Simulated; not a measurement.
# Th_Si (0) in a 48-atom cell of ThSiO4 (I4_1/amd)

One charge state (0) of a antisite in ThSiO4 (I4_1/amd), run in a cell of 48 host atoms with 1 Si taken out and 1 Th put in.

Calculated with an electronic-structure code; plane-wave PAW DFT, PBEsol; relaxation and single points of a defect supercell.

## 1. The structure

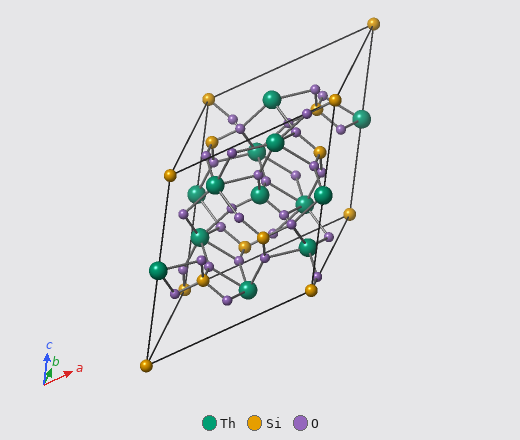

The starting structure, seen slightly off an axis (thorium teal, silicon orange, oxygen purple). Bonds to atoms that aren't drawn are left out. Some periodic images of atoms are drawn too.

The cell holds 48 atoms: 9 Th, 7 Si and 32 O. Its edges and angles: a = 9.515 Å, b = 9.515 Å, c = 10.083 Å, α = 58.0°, β = 58.0°, γ = 64.0°. It derives from ThSiO4 (space group I4_1/amd). Nearest the centre at fractional (0.500, 0.500, 0.500): Th11 at 0.00 Å, O18 at 1.64 Å, O31 at 1.64 Å, O34 at 1.64 Å, O47 at 1.64 Å, Th4 at 3.15 Å, Th2 at 3.15 Å, O38 at 3.49 Å.

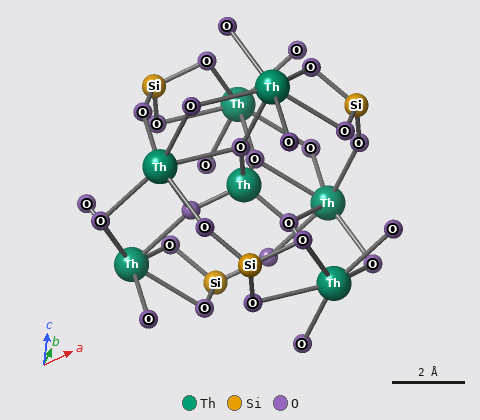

The atoms within 5 Å of the centre.

Known beforehand: the electronic dielectric constant, (3.70, 3.70, 3.93), and the static one, (13.47, 13.47, 11.97), from a response run on this crystal (DFPT, PBEsol) at that run's own cell.

The cell's shortest repeat is 9.5 Å.

## 2. Relaxing the atoms, PBEsol

Random displacements of about 0.08 Å break the site symmetry at the start, so that the relaxation can reach a distorted minimum if there is one. Forces are taken at the zone centre alone.

The input, q0.relax/input.yaml:

```yaml
crystal:
  lattice:
    - [0.0, 7.12975487, 6.30160584]
    - [7.12975487, 0.0, 6.30160584]
    - [7.12975487, 7.12975487, 0.0]
  atoms:
    - { symbol: Th, position: [0.0, 0.0, 0.5] }
    - { symbol: Th, position: [0.25, 0.25, 0.75] }
    - { symbol: Th, position: [0.5, 0.5, 0.0] }
    - { symbol: Th, position: [0.75, 0.75, 0.25] }
    - { symbol: Th, position: [0.125, 0.625, 0.375] }
    - { symbol: Th, position: [0.375, 0.875, 0.625] }
    - { symbol: Th, position: [0.625, 0.125, 0.875] }
    - { symbol: Th, position: [0.875, 0.375, 0.125] }
    - { symbol: Si, position: [0.0, 0.0, 0.0] }
    - { symbol: Si, position: [0.25, 0.25, 0.25] }
    - { symbol: Th, position: [0.5, 0.5, 0.5] }
    - { symbol: Si, position: [0.75, 0.75, 0.75] }
    - { symbol: Si, position: [0.125, 0.625, 0.875] }
    - { symbol: Si, position: [0.375, 0.875, 0.125] }
    - { symbol: Si, position: [0.625, 0.125, 0.375] }
    - { symbol: Si, position: [0.875, 0.375, 0.625] }
    - { symbol: O, position: [0.24484005, 0.42207044, 0.25515995] }
    - { symbol: O, position: [0.49484005, 0.67207044, 0.50515995] }
    - { symbol: O, position: [0.74484005, 0.92207044, 0.75515995] }
    - { symbol: O, position: [0.99484005, 0.17207044, 0.00515995] }
    - { symbol: O, position: [0.11984005, 0.79707044, 0.70292956] }
    - { symbol: O, position: [0.36984005, 0.04707044, 0.95292956] }
    - { symbol: O, position: [0.61984005, 0.29707044, 0.20292956] }
    - { symbol: O, position: [0.86984005, 0.54707044, 0.45292956] }
    - { symbol: O, position: [0.04707044, 0.36984005, 0.63015995] }
    - { symbol: O, position: [0.29707044, 0.61984005, 0.88015995] }
    - { symbol: O, position: [0.54707044, 0.86984005, 0.13015995] }
    - { symbol: O, position: [0.79707044, 0.11984005, 0.38015995] }
    - { symbol: O, position: [0.17207044, 0.99484005, 0.82792956] }
    - { symbol: O, position: [0.42207044, 0.24484005, 0.07792956] }
    - { symbol: O, position: [0.67207044, 0.49484005, 0.32792956] }
    - { symbol: O, position: [0.92207044, 0.74484005, 0.57792956] }
    - { symbol: O, position: [0.07792956, 0.25515995, 0.24484005] }
    - { symbol: O, position: [0.32792956, 0.50515995, 0.49484005] }
    - { symbol: O, position: [0.57792956, 0.75515995, 0.74484005] }
    - { symbol: O, position: [0.82792956, 0.00515995, 0.99484005] }
    - { symbol: O, position: [0.20292956, 0.88015995, 0.29707044] }
    - { symbol: O, position: [0.45292956, 0.13015995, 0.54707044] }
    - { symbol: O, position: [0.70292956, 0.38015995, 0.79707044] }
    - { symbol: O, position: [0.95292956, 0.63015995, 0.04707044] }
    - { symbol: O, position: [0.13015995, 0.45292956, 0.86984005] }
    - { symbol: O, position: [0.38015995, 0.70292956, 0.11984005] }
    - { symbol: O, position: [0.63015995, 0.95292956, 0.36984005] }
    - { symbol: O, position: [0.88015995, 0.20292956, 0.61984005] }
    - { symbol: O, position: [0.00515995, 0.82792956, 0.17207044] }
    - { symbol: O, position: [0.25515995, 0.07792956, 0.42207044] }
    - { symbol: O, position: [0.50515995, 0.32792956, 0.67207044] }
    - { symbol: O, position: [0.75515995, 0.57792956, 0.92207044] }
  host:
    repeats: [1, 1, 1]
    atoms:
      - { symbol: Th, position: [0.0, 0.0, 0.5] }
      - { symbol: Th, position: [0.25, 0.25, 0.75] }
      # ... 46 more atoms of the perfect host
basis:
  ecutwfc: 420
  xc_grid: 2
hamiltonian:
  xc: pbesol
kpoints:
  mp_grid: { grid: [1, 1, 1] }
scf:
  occupations: { method: fixed }
  max_iter: 80
output:
  forces: true
  charged_corrections:
    epsilon: [3.7, 3.7, 3.93]
    static_epsilon: [13.47, 13.47, 11.97]
    defect_position: [0.5, 0.5, 0.5]
relax:
  f_tol: 0.02
  max_steps: 80
  random_displacement: { amplitude: 0.08, seed: 6492 }
checkpoint:
  write: "../q0.relax.run"
  compress: false
  write_wavefunctions: true
  write_every: 100000
```

Command:

```sh
dft run input.yaml --threads 4 --pin off --max-ram 7536MiB --backend cpu --events-out ev --progress --plain --runs-dir out
```

Numbers of over 12 decimals in the logs are rounded to 6 here.

The log of the run:

```text
[... repeated set-up lines and file paths are left out, and long positions are rounded to six places ...]
Engine: dft, aarch64-unknown-linux-gnu
Pseudopotentials: kind: paw
Pseudopotential: Th, paw, valence charge 12, recommended cutoff 420 eV (normal), Th.paw
Pseudopotential: Si, paw, valence charge 4, recommended cutoff 420 eV (normal), Si.paw
Pseudopotential: O, paw, valence charge 6, recommended cutoff 420 eV (normal), O.paw
Functional definition: PBEsol
  exchange = pbesol_x
  correlation = pbesol_c
Crystal: 48 atoms, lattice volume = 640.664 Å³
Basis set: ecut = 420 eV, 12505 PW (Γ), exchange–correlation on 128×128×144 points (8 copies of the dense FFT grid, shifted against one another)
Bands: 212, of which v1, the nominal top of the filled ones, is band 164 counted from 1 (163 counted from 0)
Symmetry: 1 space group operations
k-points: 1
Non-local potential: Th, projectors of the file, l = 0: 3, l = 1: 2, l = 2: 2, l = 3: 3
Non-local potential: Si, projectors of the file, l = 0: 2, l = 1: 2, l = 2: 2
Non-local potential: O, projectors of the file, l = 0: 2, l = 1: 2, l = 2: 1
PAW form: soft (Blöchl's): semilocal exchange-correlation on the pseudo side does not see the compensation charge
PAW frozen core: Th, regenerated for the run's functional, and the local potential with it (the file was generated under x = pbe(κ = 0.804, μ = 0.219515), c = pbe(β = 0.066725))
PAW frozen core: Si, regenerated for the run's functional, and the local potential with it (the file was generated under x = pbe(κ = 0.804, μ = 0.219515), c = pbe(β = 0.066725))
PAW frozen core: O, regenerated for the run's functional, and the local potential with it (the file was generated under x = pbe(κ = 0.804, μ = 0.219515), c = pbe(β = 0.066725))
PAW one-centre angular grid: Th, 590 points (default); XC on 64 Gauss nodes
PAW one-centre angular grid: Si, 110 points (default); XC on 64 Gauss nodes
PAW one-centre angular grid: O, 110 points (default); XC on 64 Gauss nodes
Initial density: superposition of atomic densities (neutral atoms: chi_scale 0, normalization atom), corrected by the library's trained network
Initial wavefunctions: pseudopotential atomic-orbital guess
Functional: x = pbesol(κ = 0.804, μ = 0.123457), c = pbesol(β = 0.046)
SCF iter   1: F=—  HF=-139857.604604 eV  |F-HF|=—  |Δ(HF+E_count)|=         —  Δρ=2.97e-2  dr2=9.01e0  ethr=1.77e-3  ⟨swp⟩=5.0  Hψ=723  notcnv=0  defer=44
preconditioner: auto → Resta (q_TF=auto, 2.440 Å⁻¹)  ε∞=5.0  [insulator: Δε(μ)=0.381 eV  Ē_g=12.940 eV  n_scr=160 (ndim 8)  ℏωp=25.7 eV  f_vac=0.035  ε∞_Penn≈5.0]
SCF iter   2: F=—  HF=-139857.064971 eV  |F-HF|=—  |Δ(HF+E_count)|=   5.40e-1  Δρ=1.56e-2  dr2=2.37e0  ethr=1.77e-3  ⟨swp⟩=6.0  Hψ=398  notcnv=0  defer=44
SCF iter   3: F=—  HF=-139856.660588 eV  |F-HF|=—  |Δ(HF+E_count)|=   4.04e-1  Δρ=7.25e-3  dr2=5.29e-1  ethr=7.24e-4  ⟨swp⟩=4.0  Hψ=278  notcnv=0  defer=46
SCF iter   4: F=—  HF=-139856.671553 eV  |F-HF|=—  |Δ(HF+E_count)|=   1.10e-2  Δρ=6.25e-3  dr2=5.31e-1  ethr=1.61e-4  ⟨swp⟩=5.0  Hψ=402  notcnv=0  defer=46
SCF iter   5: F=—  HF=-139856.615604 eV  |F-HF|=—  |Δ(HF+E_count)|=   5.59e-2  Δρ=2.01e-3  dr2=5.28e-2  ethr=1.61e-4  ⟨swp⟩=4.0  Hψ=235  notcnv=0  defer=46
SCF iter   6: F=—  HF=-139856.611608 eV  |F-HF|=—  |Δ(HF+E_count)|=   4.00e-3  Δρ=6.41e-4  dr2=2.68e-3  ethr=1.61e-5  ⟨swp⟩=4.0  Hψ=319  notcnv=0  defer=46
SCF iter   7: F=—  HF=-139856.612883 eV  |F-HF|=—  |Δ(HF+E_count)|=   1.28e-3  Δρ=3.17e-4  dr2=1.40e-3  ethr=8.16e-7  ⟨swp⟩=4.0  Hψ=339  notcnv=0  defer=46
SCF iter   8: F=—  HF=-139856.612810 eV  |F-HF|=—  |Δ(HF+E_count)|=   7.39e-5  Δρ=1.02e-4  dr2=7.26e-5  ethr=4.27e-7  ⟨swp⟩=2.0  Hψ=304  notcnv=0  defer=46
SCF iter   9: F=—  HF=-139856.612815 eV  |F-HF|=—  |Δ(HF+E_count)|=   5.45e-6  Δρ=3.67e-5  dr2=1.37e-5  ethr=2.21e-8  ⟨swp⟩=3.0  Hψ=323  notcnv=0  defer=46
SCF iter  10: F=-139856.612816 eV  HF=-139856.612817 eV  |F-HF|=9.99e-7  |Δ(HF+E_count)|=   2.20e-6  Δρ=1.75e-5  dr2=2.58e-6  ethr=3.05e-9  ⟨swp⟩=6.0  Hψ=703  notcnv=0
SCF 1 converged in 10 iterations: F = -139856.612816 eV  dr2 = 2.58e-6
  greatest PAW one-centre occupation: 0.980 electrons in one spin orbital (limit 2), on the Th atom at site 0 (counted from 0), in its partial waves of l = 0
relax step   1: F+E_penalty+E_count = -139856.61281628 eV  Δ(F+E_penalty+E_count) = +0.000e0 eV  max|allowed force component| = 3.414e1 eV/Å  Δτ_max = 0.0000 Å  (10 SCF iters, dr2 threshold 1.00e-5 eV, accepted)
[... the SCF cycles and remarks between the steps are left out from here to the last step ...]
relax step   2: F+E_penalty+E_count = -139872.08398624 eV  Δ(F+E_penalty+E_count) = -1.547e1 eV  max|allowed force component| = 1.513e1 eV/Å  Δτ_max = 0.1948 Å  (7 SCF iters, dr2 threshold 1.00e-4 eV, accepted)
relax step   3: F+E_penalty+E_count = -139880.64450871 eV  Δ(F+E_penalty+E_count) = -8.561e0 eV  max|allowed force component| = 3.983e0 eV/Å  Δτ_max = 0.1998 Å  (7 SCF iters, dr2 threshold 1.00e-4 eV, accepted)
relax step   4: F+E_penalty+E_count = -139882.90440039 eV  Δ(F+E_penalty+E_count) = -2.260e0 eV  max|allowed force component| = 2.270e0 eV/Å  Δτ_max = 0.1930 Å  (7 SCF iters, dr2 threshold 1.00e-4 eV, accepted)
relax step   5: F+E_penalty+E_count = -139883.31962175 eV  Δ(F+E_penalty+E_count) = -4.152e-1 eV  max|allowed force component| = 3.144e-1 eV/Å  Δτ_max = 0.1321 Å  (7 SCF iters, dr2 threshold 1.00e-4 eV, accepted)
relax step   6: F+E_penalty+E_count = -139883.33853888 eV  Δ(F+E_penalty+E_count) = -1.892e-2 eV  max|allowed force component| = 1.827e-1 eV/Å  Δτ_max = 0.1585 Å  (7 SCF iters, dr2 threshold 6.18e-6 eV, accepted)
relax step   7: F+E_penalty+E_count = -139883.34708044 eV  Δ(F+E_penalty+E_count) = -8.542e-3 eV  max|allowed force component| = 1.401e-1 eV/Å  Δτ_max = 0.0349 Å  (6 SCF iters, dr2 threshold 2.09e-6 eV, accepted)
relax step   8: F+E_penalty+E_count = -139883.37808036 eV  Δ(F+E_penalty+E_count) = -3.100e-2 eV  max|allowed force component| = 3.354e-1 eV/Å  Δτ_max = 0.2000 Å  (7 SCF iters, dr2 threshold 6.63e-6 eV, accepted)
relax step   9: F+E_penalty+E_count = -139883.39901160 eV  Δ(F+E_penalty+E_count) = -2.093e-2 eV  max|allowed force component| = 4.847e-1 eV/Å  Δτ_max = 0.1148 Å  (6 SCF iters, dr2 threshold 6.62e-5 eV, accepted)
relax step  10: F+E_penalty+E_count = -139883.51503799 eV  Δ(F+E_penalty+E_count) = -1.160e-1 eV  max|allowed force component| = 1.625e-1 eV/Å  Δτ_max = 0.2000 Å  (6 SCF iters, dr2 threshold 1.00e-4 eV, accepted)
relax step  11: F+E_penalty+E_count = -139883.53852034 eV  Δ(F+E_penalty+E_count) = -2.348e-2 eV  max|allowed force component| = 9.086e-2 eV/Å  Δτ_max = 0.1022 Å  (7 SCF iters, dr2 threshold 2.97e-6 eV, accepted)
relax step  12: F+E_penalty+E_count = -139883.54015888 eV  Δ(F+E_penalty+E_count) = -1.639e-3 eV  max|allowed force component| = 9.123e-3 eV/Å  Δτ_max = 0.0167 Å  (6 SCF iters, dr2 threshold 9.27e-7 eV, accepted)
iter 1 solved again at ethr=1.52e-10 eV; its pass at ethr=3.10e-3 eV (dr2=4.97e-7 eV) is discarded
SCF iter   1: F=—  HF=-139883.540158 eV  |F-HF|=—  |Δ(HF+E_count)|=         —  Δρ=9.32e-6  dr2=4.97e-7  ethr=1.52e-10  ⟨swp⟩=1.0  Hψ=489  notcnv=0  defer=45
SCF iter   2: F=-139883.540159 eV  HF=-139883.540159 eV  |F-HF|=2.57e-8  |Δ(HF+E_count)|=   1.45e-6  Δρ=3.32e-6  dr2=8.12e-8  ethr=3.05e-11  ⟨swp⟩=3.0  Hψ=689  notcnv=0
SCF 13 converged in 2 iterations: F = -139883.540159 eV  dr2 = 8.12e-8
relax step  13: F+E_penalty+E_count = -139883.54015915 eV  Δ(F+E_penalty+E_count) = -2.622e-7 eV  max|allowed force component| = 9.276e-3 eV/Å  Δτ_max = 0.0000 Å  (2 SCF iters, accepted)
NSCF: frozen V_eff on 1 k-points
the band table was solved once a step of the walk had ended and its energy, with any forces and stress, was formed, with the checks that follow a solve (1078 applications of the Hamiltonian). They found nothing against the state; [...]
SCF converged after 2 iterations
Free energy (F): -139883.540159 eV
Harris-Foulkes:  -139883.540159 eV  (|F-HF|=2.57e-8)
Internal energy: -139883.540159 eV  (E = F + TS)
E sigma→0 (E₀):  -139883.540159 eV
Fermi energy:    8.481347 eV
--- Per-component energies (eV) ---
  E_band       = -252.137546
  E_kinetic    = 8053.468936
  E_local      = -15663.496923  (includes V_loc(G=0)·N_el)
  E_nonlocal   = 3150.868260
  E_hartree    = 5391.856702
  E_xc         = -6234.348252
  E_vxc        = -4977.856378  (∫ρ·V_xc dr)
  E_paw        = -115241.115430  (= ΣΔE_a)
  E_vpaw       = -1598.911560  (= ΣTr[D̂ρ^β])
  E_aug_tail   = 0.079372  (compensation charges beyond the density's cutoff)
  E_ewald      = -19343.438919
  E_core_change = 2.586095  (= ΣΔE_core)
  E_smearing   = -0.000000  (= −TS)
  E_closure    = 0.000000  (closes the sum)
  Σ components = -139883.540159   (vs F -139883.540159, Δ=0.00e0)
--- Forces (eV/Å), atoms counted from 1 ---
  atom   1  Th    -0.00257957    -0.00268128    -0.00208684
  atom   2  Th     0.00380167    -0.00588860     0.00820631
  [... 1 atom left out ...]
  atom   4  Th    -0.00485635     0.00146848    -0.00927453
  [... 6 atoms left out ...]
  atom  11  Th    -0.00302574    -0.00489058    -0.00057700
  [... 6 atoms left out ...]
  atom  18  O     -0.00104393     0.00496728     0.00468609
  [... 8 atoms left out ...]
  atom  27  O      0.00050484    -0.00349866     0.00071455
  [... 3 atoms left out ...]
  atom  31  O      0.00365290    -0.00382470    -0.00005121
  [... 2 atoms left out ...]
  atom  34  O     -0.00440104     0.00546657     0.00229943
  [... 3 atoms left out ...]
  atom  38  O     -0.00305391     0.00205570    -0.00143566
  [... 2 atoms left out ...]
  atom  41  O      0.00004973    -0.00027197     0.00238597
  [... 5 atoms left out ...]
  atom  47  O      0.00340767    -0.00345905    -0.00366275
  [... 1 atom left out ...]
  max |Σ_I F_I| component: 7.90e-5 eV/Å
--- Band table (eV) ---
  k-point 0: bands = ["-28.2421", "-28.0839", "-28.0191", "-28.0152", [... 204 left out ...] "14.5022", "14.5372", "14.5431", "14.5754"]
--- Relaxed structure (13 steps of the walk, 13 accepted, 0 SCFs on fresh bases) ---
  F+E_penalty+E_count = -139883.54015915 eV   max|allowed force component| = 9.276e-3 eV/Å
  atoms:
    - { symbol: Th, position: [-0.000229, 0.001343, 0.505235] }
    - { symbol: Th, position: [0.237861, 0.237703, 0.760493] }
    [... 1 atom left out ...]
    - { symbol: Th, position: [0.762217, 0.764274, 0.235000] }
    [... 6 atoms left out ...]
    - { symbol: Th, position: [0.500100, 0.500750, 0.433337] }
    [... 6 atoms left out ...]
    - { symbol: O, position: [0.514685, 0.699529, 0.475241] }
    [... 8 atoms left out ...]
    - { symbol: O, position: [0.543588, 0.858699, 0.140807] }
    [... 3 atoms left out ...]
    - { symbol: O, position: [0.761358, 0.493947, 0.295576] }
    [... 2 atoms left out ...]
    - { symbol: O, position: [0.238686, 0.508300, 0.549885] }
    [... 3 atoms left out ...]
    - { symbol: O, position: [0.456201, 0.143985, 0.541571] }
    [... 2 atoms left out ...]
    - { symbol: O, position: [0.148413, 0.445341, 0.872050] }
    [... 5 atoms left out ...]
    - { symbol: O, position: [0.485233, 0.302435, 0.688778] }
    [... 1 atom left out ...]
```

Elapsed: 53 s, on 4 threads of Arm Neoverse V1, shared host; peak memory 0.81 GiB; 3.1 min of CPU time.

Step by step:

```
step  energy less that of the first step (eV)  largest force component (eV/Å)
   1                                   0.0000                         34.1445
   2                                 -15.4712                         15.1336
   3                                 -24.0317                          3.9827
   4                                 -26.2916                          2.2704
   5                                 -26.7068                          0.3144
   6                                 -26.7257                          0.1827
   7                                 -26.7343                          0.1401
   8                                 -26.7653                          0.3354
   9                                 -26.7862                          0.4847
  10                                 -26.9022                          0.1625
  11                                 -26.9257                          0.0909
  12                                 -26.9273                          0.0091
  13                                 -26.9273                          0.0093
```

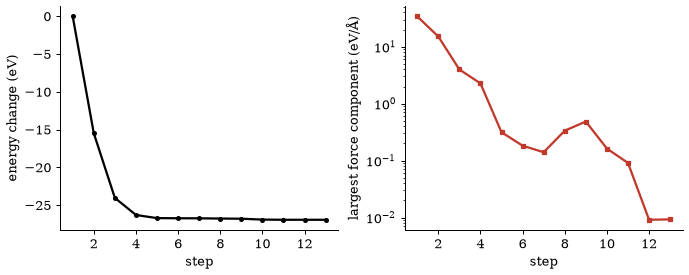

Energy and largest force along the relaxation.

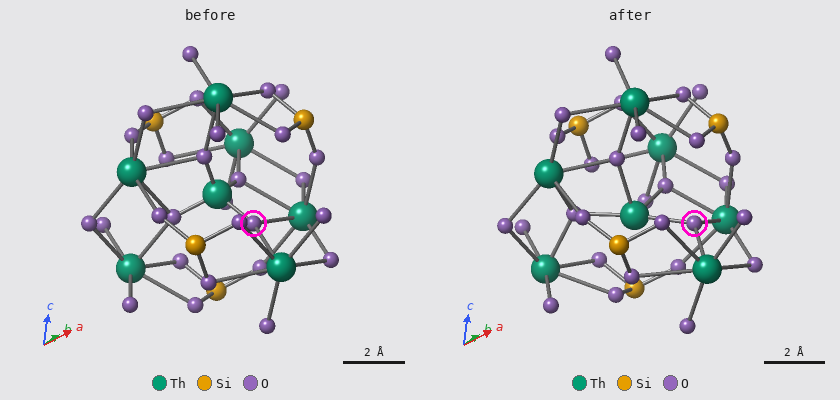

Before and after: the atoms that start within 5 Å of the centre. O31, which moves most, is ringed if it is among them.

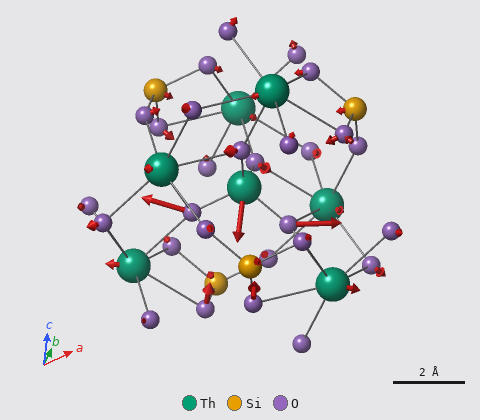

Displacements in the relaxation from the typed sites near the centre, exaggerated, the mean shift taken out; the longest in the cell stands for 0.73 Å.

The atoms that moved most (Å, from the sites as typed, ahead of the random displacement, the mean shift of all atoms taken out):

```
atom      dx      dy      dz  length
 O31  -0.244   0.408   0.550   0.727
 O34   0.408  -0.241  -0.549   0.726
Th11  -0.477  -0.472  -0.001   0.671
 O42   0.079   0.352  -0.143   0.388
 O23   0.346   0.077   0.143   0.382
 O47  -0.069  -0.021  -0.293   0.302
 O18  -0.024  -0.069   0.291   0.301
 Th8  -0.107   0.082   0.188   0.231
```

The largest force component ends at 0.0093 eV/Å, within the tolerance of 0.02 eV/Å. The energy fell by 26.93 eV, counted from the randomly displaced start.

Neighbours of Th11 at the end:

```csv
atom,distance (Å)
O31,2.100
O34,2.100
O47,2.216
O18,2.217
O42,2.857
O23,2.859
O38,3.118
O27,3.126
```

(Part 1 of 2 ends here.)

[Logs are printed without paths, hosts, clocks, repeated set-up lines and the standing remarks that a program may print on its own settings, such as how far it seeks lower states.]

[Hosts, paths, dates, database ids (printed as entryN), source tags and the programs' standing remarks are cut or masked in the printed files.]

[A defect's name tells the site on which it was built; relaxed atoms can leave that site.]

[For some hosts the program warned that the k-mesh of the response run may be too coarse for force constants and the static dielectric constant; such warnings are not shown here.]
